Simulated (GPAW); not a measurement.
# KTiS2 (R-3m): the Ti L₃ absorption edge, part 3 of 3

Aim: the near-edge shape at the Ti L₃ edge of KTiS2 (R-3m), and what the core hole does to it.

GPAW 26.7.0; X-ray absorption from dipole matrix elements to empty bands, plane-wave PAW LDA.

So far. Step 5 (Spectrum with XCH, Ti atom 1): The total-energy difference is 456.08 eV. Two terms are added: -1.48 eV, since the hole is spin-paired here and a spin-polarised one costs that much less in the free atom (computed apart); −2.13 eV, a third of the tabulated L₂–L₃ splitting, since the scalar-relativistic hole is their mean. The photon energy is then 452.47 eV. The tabulated edge of the element is 453.8 eV. The functional leaves an error of a few eV in such absolute values.

**8. Spectrum with XCH, Ti atom 1**

A smaller cell brings the holes closer; here they are 3.7 Å apart.

Changed against the first core-hole run: supercell atoms from 16 to 4; the field's mesh follows (3×3×3 to 5×5×5).

Contents of xas.py:

```python
import numpy as np
from ase import Atoms
from ase.parallel import parprint, paropen
from gpaw import GPAW, PW, FermiDirac, Mixer, MixerDif, setup_paths
from gpaw.test import gen
setup_paths.insert(0, '.')
gen('Ti', name='fch2p', xcname='LDA', corehole=(2, 1, 1), write_xml=True)
from gpaw.mpi import world
world.barrier()

atoms = Atoms('TiKS2',
    cell=[[1.83127795, 3.17186645, 0],
     [-1.83127795, 3.17186645, 0],
     [0, -2.11457764, 7.29687015]],
    scaled_positions=[[0, 0, 0],
     [0.5, 0.5, 0.5],
     [0.270526, 0.270526, 0.811578],
     [0.729474, 0.729474, 0.188422]],
    pbc=True)
atoms.calc = calc = GPAW(legacy_gpaw=True, mode=PW(430, force_complex_dtype=True), xc='LDA', setups={0: 'fch2p'},
    kpts={'size': (5, 5, 5), 'gamma': True}, occupations=FermiDirac(0.1),
    charge=-1, mixer=Mixer(0.1, 5, 50), maxiter=150,
    convergence={'density': 0.0001, 'eigenstates': 1e-6}, txt='scf.txt')
energy = atoms.get_potential_energy() + calc.get_reference_energy()
ef = calc.get_fermi_level()
out = dict(energy=energy, fermi=ef, forces=atoms.get_forces().tolist())
parprint(f'all-electron energy {energy:.4f} eV, Fermi level {ef:.4f} eV')
ev = np.array([[calc.get_eigenvalues(k, s) for k in range(len(calc.get_ibz_k_points()))] for s in range(calc.get_number_of_spins())])
out['homo'], out['lumo'], out['counts'] = ev[ev < ef].max(), ev[ev > ef].min(), sorted(set((ev < ef).sum((0, 2)).tolist()))
out['filled'] = (ev[:, 0] < ef).sum(1).tolist()

from ase.units import Ha
from gpaw.xas import dipole_matrix_elements
nb = int(calc.get_number_of_electrons() / 2) + 59
top, nb = nb, nb + 8 + nb // 12
nscf = calc.fixed_density(kpts={'size': (6, 6, 6), 'gamma': True}, nbands=nb,
    convergence={'bands': top, 'eigenstates': 1e-5}, maxiter=60, txt='nscf.txt')
cell = atoms.cell.array
ops = [cell.T @ U.T @ np.linalg.inv(cell.T) for U in nscf.wfs.kd.symmetry.op_scc]
E = np.arange(-6, 34, 0.1)
fwhm = np.interp(E, [4, 25], [0.9, 3.5])
Y, X, zero, highest = 0, 0, 1e9, 1e9
for spin in range(nscf.get_number_of_spins()):
    wfs = nscf.wfs
    A = dipole_matrix_elements(wfs.setups[0])
    eps = np.zeros((wfs.kd.nibzkpts, nb))
    d = np.zeros((3, A.shape[1], wfs.kd.nibzkpts, nb), complex)
    for kpt in wfs.kpt_u:
        if kpt.s == spin and 0 in kpt.P_ani:
            eps[kpt.k] = kpt.eps_n * Ha
            d[:, :, kpt.k] = (kpt.weight * wfs.nspins / 2) ** 0.5 * np.inner(A, kpt.P_ani[0])
    world.sum(eps)
    world.sum(d)
    T = np.einsum('amkn,bmkn->abkn', d, d.conj()).real
    T = sum(np.einsum('ai,ijkn,bj->abkn', R, T, R) for R in ops) / len(ops)
    empty = eps > ef
    zero, highest = min(zero, eps[empty].min()), min(highest, eps[:, top - 1].min())
    lines = [(eps, T, empty)] if spin == 0 else lines + [(eps, T, empty)]
for eps, T, empty in lines:
    f = np.einsum('aakn->akn', T).reshape(3, -1)
    x = eps.ravel() - zero
    w = np.interp(x, E, fwhm) / 2.35482
    g = np.exp(-0.5 * ((E[:, None] - x) / w) ** 2) / (w * (2 * np.pi) ** 0.5)
    Y = Y + (f * empty.ravel()) @ g.T
    X = X + (f * ~empty.ravel()) @ g.T
out.update(E=E.round(2).tolist(), xas=Y.tolist(), xes=X.tolist(), zero=zero, valid=highest - zero, nk=len(eps), nb=nb)
for i in range(0, len(E), 10):
    parprint(f'{E[i]:7.2f}', *(f'{v:10.3e}' for v in Y[:, i]))
import json
with paropen('out.json', 'w') as f:
    json.dump(out, f)
```

Started as:

```sh
> OMP_NUM_THREADS=1 mpirun -n 4 gpaw python xas.py
```

Numbers of over 12 decimals in the logs are rounded to 6 here.

The log of the run:

```text
Input parameters:
  charge: -1
  convergence: {density: 0.0001,
                eigenstates: 1e-06}
  kpts: {gamma: True,
         size: (5, 5, 5)}
  maxiter: 150
  mixer: {backend: pulay,
          beta: 0.1,
          method: separate,
          nmaxold: 5,
          weight: 50}
  mode: {ecut: 430.0,
         force_complex_dtype: True,
         name: pw}
  occupations: {fixmagmom: False,
[...]
*d    :     0.301173
--------------------------------

Diagonalizing with gridspacing h=0.050

state   all-electron     PAW
-------------------------------
3s:      -2.935989    -2.936286
3p:      -2.056013    -2.056677
3d:      -0.698827    -0.699422
*f:                   -0.027292
-------------------------------
all-electron energy -60731.4499 eV, Fermi level 5.5166 eV
[...]
32.00  2.472e-04  2.472e-04  2.339e-04
  33.00  2.337e-04  2.337e-04  2.060e-04
[key lines of the parts left out:]
Converged after 19 iterations.
Dipole moment: (0.000000, 0.000000, -0.000000) |e|*Ang
Free energy:    -36.179189
Fermi level: 5.51664
```

Wall time 45 s (4 MPI ranks of Arm Neoverse V2, shared host); peak memory 0.31 GiB; 3 min of CPU time.

These settings depart from the first run's and aren't meant as converged.

The scaled spectrum changes by 14 % r.m.s. The highest intensity below 24 eV goes from 0.4 eV (7.24) to 0.3 eV (8.55).

| E (eV) | first run | this run |
| --- | --- | --- |
| -2.0 | 0.00 | 0.00 |
| -0.5 | 1.12 | 1.24 |
| 1.0 | 5.08 | 4.09 |
| 2.5 | 1.18 | 1.06 |
| 4.0 | 0.25 | 0.23 |
| 5.5 | 0.27 | 0.23 |
| 7.0 | 0.48 | 0.44 |
| 8.5 | 0.68 | 0.62 |
| 10.0 | 0.57 | 0.56 |
| 11.5 | 0.35 | 0.38 |
| 13.0 | 0.27 | 0.26 |
| 14.5 | 0.28 | 0.27 |
| 16.0 | 0.31 | 0.30 |
| 17.5 | 0.35 | 0.35 |
| 19.0 | 0.38 | 0.37 |
| 20.5 | 0.35 | 0.37 |
| 22.0 | 0.33 | 0.33 |
| 23.5 | 0.39 | 0.36 |
| 25.0 | 0.42 | 0.42 |
| 26.5 | 0.42 | 0.42 |
| 28.0 | 0.41 | 0.39 |
| 29.5 | 0.41 | 0.40 |
| 31.0 | 0.39 | 0.40 |

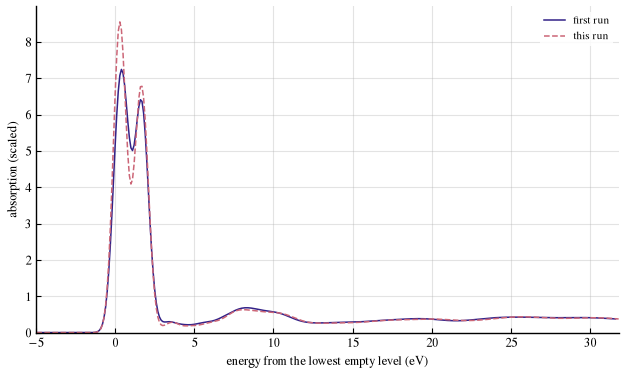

This run beside the first core-hole run.

**9. Supercell without a hole, the energy reference**

The cell, mesh and cutoff change for the next run, so it gets a reference energy of its own.

Contents of scf.py:

```python
import numpy as np
from ase import Atoms
from ase.parallel import parprint, paropen
from gpaw import GPAW, PW, FermiDirac, Mixer, MixerDif, setup_paths
from gpaw.test import gen
setup_paths.insert(0, '.')
gen('Ti', name='nch2p', xcname='LDA', corehole=(2, 1, 0), write_xml=True)
from gpaw.mpi import world
world.barrier()

atoms = Atoms('Ti4K4S8',
    cell=[[-3.6625559, 6.34373291, 0],
     [3.6625559, 6.34373291, 0],
     [3.6625559, 2.11457764, -7.29687015]],
    scaled_positions=[[0, 0, 0],
     [0.5, 0, 0],
     [0, 0.5, 0],
     [0.5, 0.5, 0],
     [0.5, 0, 0.5],
     [0, 0, 0.5],
     [0.5, 0.5, 0.5],
     [0, 0.5, 0.5],
     [0.729474, 0.541052, 0.188422],
     [0.229474, 0.541052, 0.188422],
     [0.729474, 0.041052, 0.188422],
     [0.229474, 0.041052, 0.188422],
     [0.270526, 0.458948, 0.811578],
     [0.770526, 0.458948, 0.811578],
     [0.270526, 0.958948, 0.811578],
     [0.770526, 0.958948, 0.811578]],
    pbc=True)
atoms.calc = calc = GPAW(legacy_gpaw=True, mode=PW(120, force_complex_dtype=True), xc='LDA', setups={0: 'nch2p'},
    kpts={'size': (3, 3, 3), 'gamma': True}, occupations=FermiDirac(0.1),
    charge=0, mixer=Mixer(0.1, 5, 50), maxiter=150,
    convergence={'density': 0.0001, 'eigenstates': 1e-6}, txt='scf.txt')
energy = atoms.get_potential_energy() + calc.get_reference_energy()
ef = calc.get_fermi_level()
out = dict(energy=energy, fermi=ef, forces=atoms.get_forces().tolist())
parprint(f'all-electron energy {energy:.4f} eV, Fermi level {ef:.4f} eV')
ev = np.array([[calc.get_eigenvalues(k, s) for k in range(len(calc.get_ibz_k_points()))] for s in range(calc.get_number_of_spins())])
out['homo'], out['lumo'], out['counts'] = ev[ev < ef].max(), ev[ev > ef].min(), sorted(set((ev < ef).sum((0, 2)).tolist()))
out['filled'] = (ev[:, 0] < ef).sum(1).tolist()
import json
with paropen('out.json', 'w') as f:
    json.dump(out, f)
```

Started as:

```sh
> OMP_NUM_THREADS=1 mpirun -n 4 gpaw python scf.py
```

The log of the run:

```text
Input parameters:
  convergence: {density: 0.0001,
                eigenstates: 1e-06}
  kpts: {gamma: True,
         size: (3, 3, 3)}
  maxiter: 150
  mixer: {backend: pulay,
          beta: 0.1,
          method: separate,
          nmaxold: 5,
          weight: 50}
  mode: {ecut: 120.0,
         force_complex_dtype: True,
         name: pw}
  occupations: {fixmagmom: False,
                name: fermi-dirac,
[...]
warnings.warn('Using symmetrized grid: ({},{},{}).\n'.format(*N_c))
<dir> UserWarning: Using symmetrized grid: (24,24,24).

  warnings.warn('Using symmetrized grid: ({},{},{}).\n'.format(*N_c))
<dir> UserWarning: Using symmetrized grid: (24,24,24).

  warnings.warn('Using symmetrized grid: ({},{},{}).\n'.format(*N_c))
<dir> UserWarning: Using symmetrized grid: (24,24,24).

  warnings.warn('Using symmetrized grid: ({},{},{}).\n'.format(*N_c))
all-electron energy -244647.0542 eV, Fermi level 7.1737 eV
[key lines of the parts left out:]
Converged after 16 iterations.
Dipole moment: (-0.000000, -0.000000, 0.000000) |e|*Ang
Free energy:     +7.967648
Fermi level: 7.17369
```

Run time: 14 s. Hardware: 4 MPI ranks; peak memory 0.22 GiB.

The run finished; it serves as a test, and its numbers are not taken as the result.

**10. Spectrum with XCH, Ti atom 1**

This attempt departs from the first core-hole run: cutoff (eV) to 120.

Changes to xas.py since step 8:

```diff
@@ -10,13 +10,25 @@
 
-atoms = Atoms('TiKS2',
-    cell=[[1.83127795, 3.17186645, 0],
-     [-1.83127795, 3.17186645, 0],
-     [0, -2.11457764, 7.29687015]],
+atoms = Atoms('Ti4K4S8',
+    cell=[[-3.6625559, 6.34373291, 0],
+     [3.6625559, 6.34373291, 0],
+     [3.6625559, 2.11457764, -7.29687015]],
     scaled_positions=[[0, 0, 0],
+     [0.5, 0, 0],
+     [0, 0.5, 0],
+     [0.5, 0.5, 0],
+     [0.5, 0, 0.5],
+     [0, 0, 0.5],
      [0.5, 0.5, 0.5],
-     [0.270526, 0.270526, 0.811578],
-     [0.729474, 0.729474, 0.188422]],
+     [0, 0.5, 0.5],
+     [0.729474, 0.541052, 0.188422],
+     [0.229474, 0.541052, 0.188422],
+     [0.729474, 0.041052, 0.188422],
+     [0.229474, 0.041052, 0.188422],
+     [0.270526, 0.458948, 0.811578],
+     [0.770526, 0.458948, 0.811578],
+     [0.270526, 0.958948, 0.811578],
+     [0.770526, 0.958948, 0.811578]],
     pbc=True)
-atoms.calc = calc = GPAW(legacy_gpaw=True, mode=PW(430, force_complex_dtype=True), xc='LDA', setups={0: 'fch2p'},
-    kpts={'size': (5, 5, 5), 'gamma': True}, occupations=FermiDirac(0.1),
+atoms.calc = calc = GPAW(legacy_gpaw=True, mode=PW(120, force_complex_dtype=True), xc='LDA', setups={0: 'fch2p'},
+    kpts={'size': (3, 3, 3), 'gamma': True}, occupations=FermiDirac(0.1),
     charge=-1, mixer=Mixer(0.1, 5, 50), maxiter=150,
@@ -33,5 +45,5 @@
 from gpaw.xas import dipole_matrix_elements
-nb = int(calc.get_number_of_electrons() / 2) + 59
+nb = int(calc.get_number_of_electrons() / 2) + 224
 top, nb = nb, nb + 8 + nb // 12
-nscf = calc.fixed_density(kpts={'size': (6, 6, 6), 'gamma': True}, nbands=nb,
+nscf = calc.fixed_density(kpts={'size': (4, 4, 4), 'gamma': True}, nbands=nb,
     convergence={'bands': top, 'eigenstates': 1e-5}, maxiter=60, txt='nscf.txt')
```

Started as:

```sh
> OMP_NUM_THREADS=1 mpirun -n 4 gpaw python xas.py
```

The log of the run:

```text
Input parameters:
  charge: -1
  convergence: {density: 0.0001,
                eigenstates: 1e-06}
  kpts: {gamma: True,
         size: (3, 3, 3)}
  maxiter: 150
  mixer: {backend: pulay,
          beta: 0.1,
          method: separate,
          nmaxold: 5,
          weight: 50}
  mode: {ecut: 120.0,
         force_complex_dtype: True,
         name: pw}
  occupations: {fixmagmom: False,
[...]
warnings.warn('Using symmetrized grid: ({},{},{}).\n'.format(*N_c))
<dir> UserWarning: Using symmetrized grid: (24,24,24).

  warnings.warn('Using symmetrized grid: ({},{},{}).\n'.format(*N_c))
<dir> UserWarning: Using symmetrized grid: (24,24,24).

  warnings.warn('Using symmetrized grid: ({},{},{}).\n'.format(*N_c))
all-electron energy -244180.0735 eV, Fermi level 6.9360 eV
[...]
32.00  1.662e-04  1.662e-04  1.684e-04
  33.00  1.558e-04  1.558e-04  1.520e-04
[key lines of the parts left out:]
Converged after 19 iterations.
Dipole moment: (-0.000000, -0.000000, 0.000000) |e|*Ang
Free energy:     +6.482944
Fermi level: 6.93605
```

Elapsed: 1.8 min, on 4 MPI ranks; peak memory 0.34 GiB.

The run finished. A setting was moved off its sound value on purpose, so it serves as a test and not as the result.

The fault put into the input: the cutoff is far too low.

Against the first run the r.m.s. difference is 38 %. The highest intensity below 24 eV goes from 0.4 eV (7.24) to 1.3 eV (5.94).

| E (eV) | first run | this run |
| --- | --- | --- |
| -2.0 | 0.00 | 0.00 |
| -0.5 | 1.12 | 0.41 |
| 1.0 | 5.08 | 5.39 |
| 2.5 | 1.18 | 2.77 |
| 4.0 | 0.25 | 0.45 |
| 5.5 | 0.27 | 0.31 |
| 7.0 | 0.48 | 0.53 |
| 8.5 | 0.68 | 0.68 |
| 10.0 | 0.57 | 0.54 |
| 11.5 | 0.35 | 0.46 |
| 13.0 | 0.27 | 0.35 |
| 14.5 | 0.28 | 0.32 |
| 16.0 | 0.31 | 0.40 |
| 17.5 | 0.35 | 0.47 |
| 19.0 | 0.38 | 0.46 |
| 20.5 | 0.35 | 0.40 |
| 22.0 | 0.33 | 0.37 |
| 23.5 | 0.39 | 0.40 |
| 25.0 | 0.42 | 0.42 |
| 26.5 | 0.42 | 0.43 |
| 28.0 | 0.41 | 0.45 |
| 29.5 | 0.41 | 0.45 |
| 31.0 | 0.39 | 0.42 |

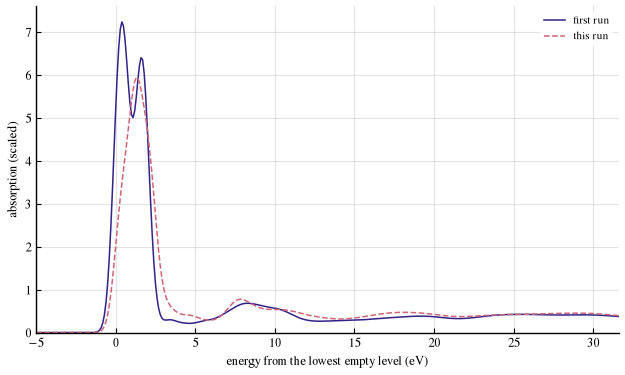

This run beside the first core-hole run.

**11. With and without the hole**

Both curves are counted from their own zero, so only the shift of weight within the empty states shows.

| E (eV) | no hole | XCH |
| --- | --- | --- |
| -2.0 | 0.00 | 0.00 |
| -1.0 | 0.03 | 0.06 |
| 0.0 | 2.81 | 5.12 |
| 1.0 | 5.79 | 5.08 |
| 2.0 | 4.87 | 4.73 |
| 3.0 | 1.23 | 0.31 |
| 4.0 | 0.29 | 0.25 |
| 5.0 | 0.25 | 0.23 |
| 6.0 | 0.33 | 0.31 |
| 7.0 | 0.52 | 0.48 |
| 8.0 | 0.67 | 0.67 |
| 9.0 | 0.65 | 0.64 |
| 10.0 | 0.60 | 0.57 |
| 11.0 | 0.46 | 0.44 |
| 12.0 | 0.29 | 0.29 |
| 13.0 | 0.26 | 0.27 |
| 14.0 | 0.28 | 0.28 |
| 15.0 | 0.29 | 0.29 |
| 16.0 | 0.32 | 0.31 |
| 17.0 | 0.34 | 0.34 |
| 18.0 | 0.35 | 0.37 |
| 19.0 | 0.36 | 0.38 |
| 20.0 | 0.36 | 0.37 |
| 21.0 | 0.33 | 0.33 |
| 22.0 | 0.31 | 0.33 |
| 23.0 | 0.34 | 0.37 |
| 24.0 | 0.38 | 0.41 |
| 25.0 | 0.41 | 0.42 |
| 26.0 | 0.41 | 0.42 |
| 27.0 | 0.39 | 0.41 |
| 28.0 | 0.38 | 0.41 |
| 29.0 | 0.39 | 0.41 |
| 30.0 | 0.39 | 0.41 |
| 31.0 | 0.38 | 0.39 |

With each curve scaled to its own mean, the area from −2 to 6 eV with the hole is 16.2 against 15.2, and the centre of weight from −1 to 20 eV moves by -0.4 eV (first and strongest maxima below 20 eV: 0.7 eV (6.79), 2.2 eV (5.09) and 8.2 eV (0.68) without the hole, 0.4 eV (7.24), 1.6 eV (6.41) and 8.3 eV (0.68) with it); the shape changes all the same, by 42 % r.m.s.

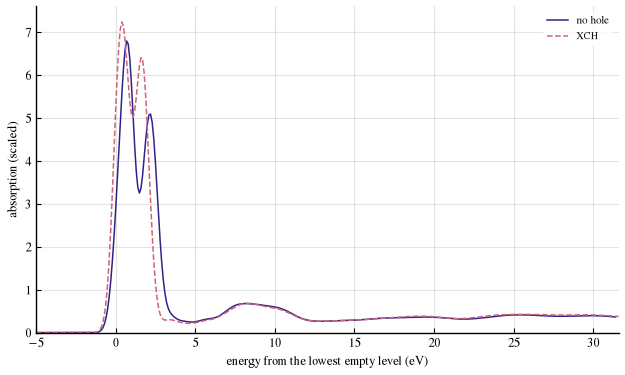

The Ti L₃ edge with and without the core hole, each from its own zero; the highest intensity below 24 eV lies at 0.4 eV with the hole.

**12. What came out**

```
absorber and edge                               : Ti L₃, atom 1 of the ground-state input (counted from 1)
surroundings                                    : 6 S at 2.52 Å (octahedral, site symmetry -3m)
highest intensity below 24 eV                   : 0.4 eV above the zero, height 7.24
photon energy of the zero, with the added terms : 452.5 eV (raw 456.1 eV; uncertain by a few eV)
```

What this shows: The Ti L₃ edge of atom 1, with 6 S at 2.52 Å (octahedral, site symmetry -3m), has its highest intensity of the first 24 eV at 0.4 eV above the zero, near 453 eV in photon energy (uncertain by a few eV), 7.2 times the mean level of the first 20 eV (Gaussian full width 0.9 eV up to 4 eV, rising linearly to 3.5 eV at 25 eV). With each curve scaled to its own mean, the area from −2 to 6 eV with the hole is 16.2 against 15.2, and the centre of weight from −1 to 20 eV moves by -0.4 eV (first and strongest maxima below 20 eV: 0.7 eV (6.79), 2.2 eV (5.09) and 8.2 eV (0.68) without the hole, 0.4 eV (7.24), 1.6 eV (6.41) and 8.3 eV (0.68) with it); the shape changes all the same, by 42 % r.m.s. Changing the core hole from full to half alters the shape by 18 % r.m.s., a modest effect on the whole. A cell with holes 3.7 Å apart changes the curve by 14 % r.m.s. (14 % after the best shift). At the Ti L₃ edge of atom 1 polarisation matters most near 0.4 eV, where the curves differ by 2.5 on this scale. One-electron theory leaves out the 2p–3d multiplets that shape measured L edges of 3d elements, and the L₂ edge isn't added. The primitive cell holds an odd number of electrons, so a spin-paired run has to come out metallic; that is right for a metal, but some such compounds are magnetic or distorted insulators. The mesh is coarse (0.29 Å⁻¹ between points), so small maxima may be mesh ripples. Lifetime broadening is put in by hand, and intensities beyond about 20 eV depend on it and on the partial waves; weight that the partial waves miss at high energy is lost. The structure is a computed Materials Project entry and may be a hypothetical form.

[Banner, clock and machine lines of the logs are left out without a mark of their own.]

[Logs are printed without paths, hosts, clocks, repeated set-up lines and the standing remarks that a program may print on its own settings, such as how far it seeks lower states.]

[Hosts, paths, dates, database ids (printed as entryN), source tags and the programs' standing remarks are cut or masked in the printed files.]

[Lists of maxima count a maximum above −3 eV only where it reaches 4 % of the highest in the window and stands out from its surroundings by 2 % of it (1.5 % where it reaches 55 %); shoulders and weaker maxima are passed over, and of the rest the first, up to two pre-edge ones and the few strongest are named.]
